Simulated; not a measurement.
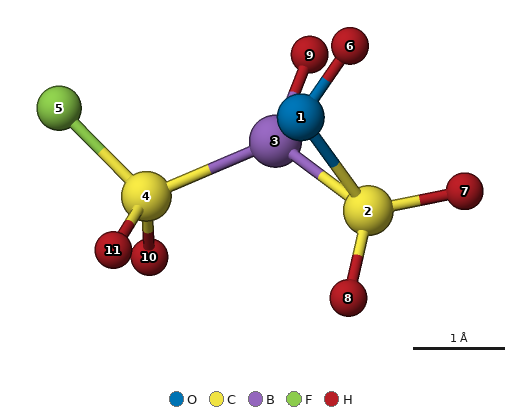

*The structure as given in the input (ball-and-stick view, seen at a tilt; atoms are numbered from 1 in the order of the input).*

Bond lengths as drawn: B–C 1.55 to 1.57 Å, B–H 1.20 Å, C–F 1.40 Å, C–H 1.09 to 1.10 Å, C–O 1.49 Å and H–O 0.96 Å.

**Molecular dynamics, with input and output: C2H6BFO**

C2H6BFO, SMILES OCBCF, computed with RKS revPBE-d3bj/6-31G*.

The geometry comes from this level: PBE0-D4/def2-TZVP. Figures and captions count atoms from 1; the log counts them from 0 in places.

### The input
```yaml
crystal:
  periodic: [false, false, false]
  atoms:
    - {symbol: O, position_ang: [-1.039632, 0.676039, 0.719057]}
    - {symbol: C, position_ang: [-0.514292, -0.687392, 1.028650]}
    - {symbol: B, position_ang: [0.486154, 0.149869, 0.189818]}
    - {symbol: C, position_ang: [0.534252, -0.013692, -1.374281]}
    - {symbol: F, position_ang: [1.001512, 1.130836, -2.023829]}
    - {symbol: H, position_ang: [-0.907485, 1.248395, 1.482206]}
    - {symbol: H, position_ang: [-0.396052, -0.837012, 2.097651]}
    - {symbol: H, position_ang: [-1.193400, -1.405807, 0.579222]}
    - {symbol: H, position_ang: [1.331832, 0.772270, 0.766541]}
    - {symbol: H, position_ang: [1.209667, -0.838123, -1.641278]}
    - {symbol: H, position_ang: [-0.447157, -0.252182, -1.803055]}
basis:
  gaussian: {orbitals: "6-31G*"}
hamiltonian: {xc: {name: revPBE}, dispersion: d3bj}
md: {timestep: 0.5 fs, n_steps: 20, ensemble: nve, temperature: 1000, initial_velocities: maxwell_boltzmann, seed: 896}
```

Launched with:
```bash
dft run in.yaml --threads 4 --pin off --events-out ev --progress --plain --max-ram 10444MiB
```

### Output
```
Functional definition: revPBE
  name "revPBE"
  cite "Zhang & Yang, Phys. Rev. Lett. 80, 890 (1998) doi:10.1103/PhysRevLett.80.890"
  cite "Perdew, Burke & Ernzerhof, Phys. Rev. Lett. 77, 3865 (1996) doi:10.1103/PhysRevLett.77.3865"
  parameter kappa = 1.245
  parameter beta = 0.06672455060314922
  exchange = pbe_x(kappa = kappa, mu = beta*pi^2/3)
  correlation = pbe_c(beta = beta)
1006 factors; their error is unknown
mean field evaluation 1: about -7602.7804 eV, gradient 4.9e1 eV
mean field evaluation 2: about -7598.5917 eV, gradient 6.6e1 eV
mean field evaluation 4: about -7608.1881 eV, gradient 4.5e0 eV
mean field evaluation 8: about -7608.1513 eV, gradient 3.0e-1 eV
mean field evaluation 16: about -7608.1514 eV, gradient 7.3e-5 eV
mean field -7608.15143546 eV, -279.5944082628 hartree, gradient 7.3e-5 eV, S^2 0.000000; 0 other end points of the search recorded, 0 dependent functions left out
the calculation of the forces begins
reference -7608.15146253 eV, -279.5944092577 hartree; 20, 20 occupied and 67, 67 virtual orbitals, 1006 factors
md step     0: t =     0.00 fs  T =  1000.0 K  F+E_penalty+E_count = -7608.61659285 eV  E_kin = 1.163340 eV  conserved = -7607.45325286 eV  (26 SCF iters)
these checks for a lower state are left out or cut short: starts, cluster_reference, orbital_swaps, neighbouring_geometries, increment
1006 factors; their error is unknown
mean field -7608.10558610 eV, -279.5927233298 hartree, gradient 1.5e-5 eV, S^2 0.000000; 0 other end points of the search recorded, 0 dependent functions left out
[... from here on the field's lines of each further geometry are left out, up to the last ...]
md step     1: t =     0.50 fs  T =   961.9 K  F+E_penalty+E_count = -7608.57179902 eV  E_kin = 1.118984 eV  conserved = -7607.45281544 eV  (30 SCF iters, 3 dispersion substeps)
md step     2: t =     1.00 fs  T =   889.7 K  F+E_penalty+E_count = -7608.48668665 eV  E_kin = 1.035011 eV  conserved = -7607.45167578 eV  (30 SCF iters, 3 dispersion substeps)
md step     3: t =     1.50 fs  T =   799.5 K  F+E_penalty+E_count = -7608.38016480 eV  E_kin = 0.930048 eV  conserved = -7607.45011639 eV  (32 SCF iters, 3 dispersion substeps)
md step     4: t =     2.00 fs  T =   712.0 K  F+E_penalty+E_count = -7608.27708485 eV  E_kin = 0.828348 eV  conserved = -7607.44873715 eV  (32 SCF iters, 3 dispersion substeps)
md step     5: t =     2.50 fs  T =   645.4 K  F+E_penalty+E_count = -7608.19903254 eV  E_kin = 0.750874 eV  conserved = -7607.44815897 eV  (31 SCF iters, 3 dispersion substeps)
md step     6: t =     3.00 fs  T =   607.3 K  F+E_penalty+E_count = -7608.15510312 eV  E_kin = 0.706511 eV  conserved = -7607.44859174 eV  (31 SCF iters, 3 dispersion substeps)
md step     7: t =     3.50 fs  T =   592.4 K  F+E_penalty+E_count = -7608.13882534 eV  E_kin = 0.689153 eV  conserved = -7607.44967283 eV  (31 SCF iters, 3 dispersion substeps)
md step     8: t =     4.00 fs  T =   586.9 K  F+E_penalty+E_count = -7608.13349101 eV  E_kin = 0.682744 eV  conserved = -7607.45074707 eV  (32 SCF iters, 3 dispersion substeps)
md step     9: t =     4.50 fs  T =   576.4 K  F+E_penalty+E_count = -7608.12190298 eV  E_kin = 0.670593 eV  conserved = -7607.45130986 eV  (32 SCF iters, 3 dispersion substeps)
md step    10: t =     5.00 fs  T =   552.7 K  F+E_penalty+E_count = -7608.09417215 eV  E_kin = 0.642943 eV  conserved = -7607.45122918 eV  (32 SCF iters, 3 dispersion substeps)
md step    11: t =     5.50 fs  T =   515.3 K  F+E_penalty+E_count = -7608.05012131 eV  E_kin = 0.599445 eV  conserved = -7607.45067673 eV  (32 SCF iters, 3 dispersion substeps)
md step    12: t =     6.00 fs  T =   470.3 K  F+E_penalty+E_count = -7607.99706310 eV  E_kin = 0.547131 eV  conserved = -7607.44993196 eV  (32 SCF iters, 3 dispersion substeps)
md step    13: t =     6.50 fs  T =   426.8 K  F+E_penalty+E_count = -7607.94571735 eV  E_kin = 0.496487 eV  conserved = -7607.44922987 eV  (31 SCF iters, 3 dispersion substeps)
md step    14: t =     7.00 fs  T =   393.6 K  F+E_penalty+E_count = -7607.90657724 eV  E_kin = 0.457874 eV  conserved = -7607.44870289 eV  (32 SCF iters, 3 dispersion substeps)
md step    15: t =     7.50 fs  T =   377.6 K  F+E_penalty+E_count = -7607.88768995 eV  E_kin = 0.439295 eV  conserved = -7607.44839448 eV  (32 SCF iters, 3 dispersion substeps)
md step    16: t =     8.00 fs  T =   382.9 K  F+E_penalty+E_count = -7607.89376080 eV  E_kin = 0.445457 eV  conserved = -7607.44830420 eV  (29 SCF iters, 3 dispersion substeps)
md step    17: t =     8.50 fs  T =   410.5 K  F+E_penalty+E_count = -7607.92601247 eV  E_kin = 0.477578 eV  conserved = -7607.44843414 eV  (32 SCF iters, 3 dispersion substeps)
md step    18: t =     9.00 fs  T =   458.5 K  F+E_penalty+E_count = -7607.98215238 eV  E_kin = 0.533350 eV  conserved = -7607.44880217 eV  (32 SCF iters, 3 dispersion substeps)
md step    19: t =     9.50 fs  T =   521.6 K  F+E_penalty+E_count = -7608.05618488 eV  E_kin = 0.606777 eV  conserved = -7607.44940838 eV  (31 SCF iters, 3 dispersion substeps)
the calculation of the forces begins
reference -7607.67538187 eV, -279.5769136160 hartree; 20, 20 occupied and 67, 67 virtual orbitals, 1006 factors
1006 factors; their error is unknown
mean field evaluation 192: about -7607.6754 eV, gradient 2.5e-4 eV
mean field -7607.67535490 eV, -279.5769126250 hartree, gradient 1.8e-5 eV, S^2 0.000000; 1 other end points of the search recorded, 0 dependent functions left out
the calculation of the forces begins
reference -7607.67538187 eV, -279.5769136160 hartree; 20, 20 occupied and 67, 67 virtual orbitals, 1006 factors
md step    20: t =    10.00 fs  T =   591.7 K  F+E_penalty+E_count = -7608.13856475 eV  E_kin = 0.688395 eV  conserved = -7607.45016996 eV  (29 SCF iters, 3 dispersion substeps)
```

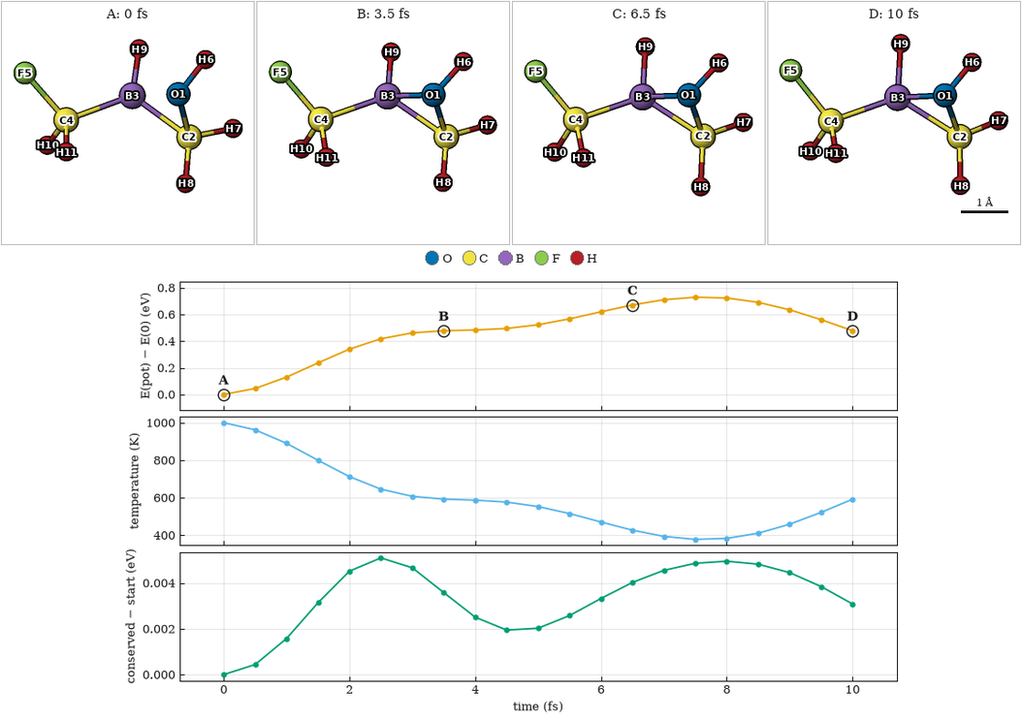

*Frames of the molecular dynamics (ball-and-stick, seen on its broad side) above the curves, on which the letters mark them.*

The trajectory kept here has 21 frames over 10 fs. The temperature starts at 1000 K, ranges from 378 to 1000 K and averages 464 K over the second half. The potential energy ends 0.478 eV above its first value. The conserved quantity stays within 0.0051 eV. After an unweighted best fit of the last frame on the first, the root-mean-square displacement is 0.12 Å, and F5 has moved furthest (0.22 Å).

```
Total energy: -7608.13859171 eV, -279.5939362639 hartree
Atom 0 at    -1.050137     0.654367     0.715292 Å, force    -1.006492    -0.288646     0.104006 eV/Å
Atom 1 at    -0.498436    -0.705362     1.123620 Å, force     0.768887    -0.921275    -1.333154 eV/Å
Atom 2 at     0.373063     0.175137     0.114373 Å, force     2.621517     0.571142     1.718386 eV/Å
Atom 3 at     0.497869    -0.008912    -1.429697 Å, force     0.277850    -0.879914    -0.069524 eV/Å
Atom 4 at     1.079593     1.146288    -2.008449 Å, force    -0.619077    -0.161533    -0.305167 eV/Å
Atom 5 at    -0.796303     1.127442     1.512180 Å, force    -0.051500     1.286509     0.501155 eV/Å
Atom 6 at    -0.179369    -0.747639     2.170051 Å, force    -0.381669     0.005030     0.118649 eV/Å
Atom 7 at    -1.179574    -1.513646     0.776354 Å, force     0.183257     0.517127     0.312964 eV/Å
Atom 8 at     1.330678     0.935562     0.664377 Å, force    -1.397003    -1.127583    -0.581544 eV/Å
Atom 9 at     1.093671    -0.894057    -1.779634 Å, force     0.027007     0.356709     0.484181 eV/Å
Atom 10 at    -0.519179    -0.281192    -1.754368 Å, force    -0.422777     0.642434    -0.949952 eV/Å
Dipole moment:    -0.445517    -0.250903     0.638542 e Å
```

### Trajectory as extended XYZ (Å, eV, eV/Å), 9 of the 21 frames kept, from step=0 to step=20
```
11
Properties=species:S:1:pos:R:3:forces:R:3 step=0 time_fs=0.0 energy=-7608.61659 temperature=1000.0
O    -1.0396    0.6760    0.7191   -0.7795   0.2128  -0.7785
C    -0.5143   -0.6874    1.0287    0.2221  -0.5277   0.2051
B     0.4862    0.1499    0.1898    0.4064   0.1006  -0.0671
C     0.5343   -0.0137   -1.3743   -0.0603  -0.1134   0.0749
F     1.0015    1.1308   -2.0238    0.2971   0.7087  -0.3164
H    -0.9075    1.2484    1.4822    0.1814   0.4655   0.6920
H    -0.3961   -0.8370    2.0977    0.0134  -0.0888   0.4134
H    -1.1934   -1.4058    0.5792   -0.2773  -0.2505  -0.1434
H     1.3318    0.7723    0.7665    0.1976   0.1178   0.1155
H     1.2097   -0.8381   -1.6413    0.1960  -0.4132  -0.0644
H    -0.4472   -0.2522   -1.8031   -0.3969  -0.2117  -0.1311
11
Properties=species:S:1:pos:R:3:forces:R:3 step=2 time_fs=1.0 energy=-7608.48669 temperature=889.7
O    -1.0388    0.6717    0.7165   -0.7932   0.3170  -0.4569
C    -0.5173   -0.6866    1.0390    1.2581   0.2055   0.2408
B     0.4739    0.1553    0.1842   -0.3731  -0.6914  -0.7294
C     0.5347   -0.0078   -1.3810   -0.8589  -0.1920   0.3920
F     1.0098    1.1311   -2.0209    0.1372   0.7210  -0.4527
H    -0.8848    1.2115    1.5005    0.0809   0.6111   0.5533
H    -0.3600   -0.8283    2.0978   -0.0476  -0.0755   0.6334
H    -1.1645   -1.3926    0.6069   -1.1381  -1.1608  -0.6479
H     1.2900    0.7554    0.7192    1.1691   0.8678   0.8473
H     1.1671   -0.8341   -1.6641    0.7946  -0.8476  -0.1388
H    -0.4585   -0.2981   -1.7766   -0.2290   0.2449  -0.2412
11
Properties=species:S:1:pos:R:3:forces:R:3 step=5 time_fs=2.5 energy=-7608.19903 temperature=645.4
O    -1.0383    0.6656    0.7123   -0.6830   0.8438   0.6307
C    -0.5197   -0.6851    1.0550    2.0459   0.4705   0.2395
B     0.4546    0.1622    0.1745   -1.0923  -1.5529  -1.3495
C     0.5339    0.0006   -1.3905   -1.6132  -0.8309   0.6089
F     1.0223    1.1321   -2.0170   -0.0866   0.7057  -0.6186
H    -0.8500    1.1667    1.5360   -0.2060   0.4465  -0.2756
H    -0.3071   -0.8165    2.1091   -0.1943  -0.0203   0.5130
H    -1.1427   -1.3951    0.6361   -1.6211  -1.7149  -0.8673
H     1.2506    0.7477    0.6650    2.1787   1.6628   1.5800
H     1.1184   -0.8436   -1.7007    1.1631  -0.9178  -0.0883
H    -0.4788   -0.3612   -1.7414    0.1088   0.9076  -0.3729
11
Properties=species:S:1:pos:R:3:forces:R:3 step=8 time_fs=4.0 energy=-7608.13349 temperature=586.9
O    -1.0388    0.6607    0.7089   -0.5782   1.2452   1.6122
C    -0.5186   -0.6829    1.0713    1.4645  -0.8210  -0.2719
B     0.4335    0.1662    0.1622   -0.1385  -1.1564  -0.8456
C     0.5303    0.0074   -1.3989   -1.5504  -1.9928   0.4337
F     1.0348    1.1339   -2.0138   -0.2879   0.6249  -0.7032
H    -0.8196    1.1317    1.5658   -0.4864   0.3367  -1.0457
H    -0.2585   -0.8051    2.1309   -0.4109   0.0414   0.0419
H    -1.1534   -1.4317    0.6483   -0.7106  -0.6707  -0.1587
H     1.2552    0.7735    0.6430    1.5080   1.2073   1.2230
H     1.0935   -0.8714   -1.7387    0.8616  -0.1868   0.2433
H    -0.4970   -0.4050   -1.7143    0.3289   1.3723  -0.5289
11
Properties=species:S:1:pos:R:3:forces:R:3 step=10 time_fs=5.0 energy=-7608.09417 temperature=552.7
O    -1.0396    0.6583    0.7078   -0.5852   1.2721   1.8763
C    -0.5163   -0.6821    1.0820    0.8796  -1.8332  -0.6664
B     0.4191    0.1675    0.1530    1.0160  -0.4732  -0.1530
C     0.5264    0.0101   -1.4041   -1.2426  -2.6481   0.2138
F     1.0429    1.1356   -2.0121   -0.4084   0.5266  -0.7075
H    -0.8047    1.1125    1.5742   -0.5748   0.4269  -1.2049
H    -0.2307   -0.7971    2.1466   -0.5501   0.0676  -0.2699
H    -1.1705   -1.4657    0.6534    0.0692   0.2668   0.3982
H     1.2774    0.8059    0.6436    0.4974   0.4693   0.6506
H     1.0878   -0.8933   -1.7617    0.5344   0.4024   0.5065
H    -0.5054   -0.4185   -1.7023    0.3646   1.5229  -0.6438
11
Properties=species:S:1:pos:R:3:forces:R:3 step=12 time_fs=6.0 energy=-7607.99706 temperature=470.3
O    -1.0407    0.6567    0.7078   -0.6649   1.0906   1.7642
C    -0.5133   -0.6827    1.0922    0.4642  -2.4977  -0.9643
B     0.4055    0.1683    0.1436    1.9961   0.1231   0.4940
C     0.5214    0.0107   -1.4091   -0.8576  -2.9760   0.0110
F     1.0508    1.1374   -2.0108   -0.5136   0.3982  -0.6737
H    -0.7953    1.0975    1.5713   -0.5546   0.6444  -1.0206
H    -0.2081   -0.7884    2.1598   -0.6477   0.0771  -0.4744
H    -1.1870   -1.4974    0.6623    0.6302   0.9620   0.7717
H     1.3044    0.8429    0.6504   -0.4045  -0.2079   0.1380
H     1.0872   -0.9114   -1.7798    0.2467   0.8452   0.7108
H    -0.5105   -0.4174   -1.6966    0.3057   1.5411  -0.7566
11
Properties=species:S:1:pos:R:3:forces:R:3 step=15 time_fs=7.5 energy=-7607.88769 temperature=377.6
O    -1.0432    0.6554    0.7097   -0.8888   0.5018   1.0074
C    -0.5081   -0.6875    1.1059    0.2169  -2.6753  -1.2573
B     0.3888    0.1699    0.1306    2.7671   0.5883   1.1821
C     0.5128    0.0071   -1.4166   -0.2437  -2.7643  -0.1706
F     1.0622    1.1406   -2.0094   -0.6262   0.1763  -0.5673
H    -0.7907    1.0876    1.5503   -0.3378   1.1181  -0.2266
H    -0.1860   -0.7741    2.1710   -0.6721   0.0633  -0.4973
H    -1.1999   -1.5267    0.6897    0.9611   1.3963   0.9350
H     1.3362    0.8934    0.6622   -1.1955  -0.8392  -0.3358
H     1.0901   -0.9230   -1.7940   -0.0281   1.0946   0.8346
H    -0.5131   -0.3886   -1.7018    0.0472   1.3402  -0.9042
11
Properties=species:S:1:pos:R:3:forces:R:3 step=18 time_fs=9.0 energy=-7607.98215 temperature=458.5
O    -1.0469    0.6548    0.7129   -1.0588  -0.1353   0.1881
C    -0.5025   -0.6970    1.1174    0.3780  -1.9215  -1.3930
B     0.3774    0.1726    0.1198    2.8394   0.6583   1.5835
C     0.5037   -0.0013   -1.4243    0.2356  -1.8167  -0.1622
F     1.0729    1.1440   -2.0087   -0.6565  -0.0392  -0.4169
H    -0.7932    1.1015    1.5243   -0.0820   1.4347   0.5221
H    -0.1780   -0.7585    2.1721   -0.5370   0.0284  -0.1920
H    -1.1930   -1.5271    0.7366    0.7075   1.1210   0.6851
H     1.3430    0.9264    0.6672   -1.4403  -1.0956  -0.5404
H     1.0928   -0.9117   -1.7906   -0.0816   0.8222   0.7095
H    -0.5149   -0.3313   -1.7263   -0.3042   0.9438  -0.9838
11
Properties=species:S:1:pos:R:3:forces:R:3 step=20 time_fs=10.0 energy=-7608.13857 temperature=591.7
O    -1.0501    0.6544    0.7153   -1.0065  -0.2886   0.1040
C    -0.4984   -0.7054    1.1236    0.7689  -0.9213  -1.3332
B     0.3731    0.1751    0.1144    2.6215   0.5711   1.7184
C     0.4979   -0.0089   -1.4297    0.2778  -0.8799  -0.0695
F     1.0796    1.1463   -2.0084   -0.6191  -0.1615  -0.3052
H    -0.7963    1.1274    1.5122   -0.0515   1.2865   0.5012
H    -0.1794   -0.7476    2.1701   -0.3817   0.0050   0.1186
H    -1.1796   -1.5136    0.7764    0.1833   0.5171   0.3130
H     1.3307    0.9356    0.6644   -1.3970  -1.1276  -0.5815
H     1.0937   -0.8941   -1.7796    0.0270   0.3567   0.4842
H    -0.5192   -0.2812   -1.7544   -0.4228   0.6424  -0.9500
```

### Summary

| quantity | value |
| --- | --- |
| outcome | finished |
| mean temperature over the second half | 464 K |
| trajectory | 20 steps, 10 fs |
| ensemble | nve |
| temperature in the input | 1000 K |
| time step | 0.5 fs |
| potential energy (last step) | −7608.1386 eV |
| mean-field energy (last step) | −7607.6754 eV |
| dispersion energy (last step) | −0.4632 eV |
| SCF solution under orbital rotations (last step) | stable |
| largest force (length of the vector) (last step) | 3.186 eV/Å |
| dipole moment (last step) | 3.93 D |
| hardware | 4 threads of Arm Neoverse N1, 23 GiB of memory available, shared host |
| wall time | 27 s (CPU time 1.7 min) |
| peak memory | 0.12 GiB |

So short a trajectory is not equilibrated.
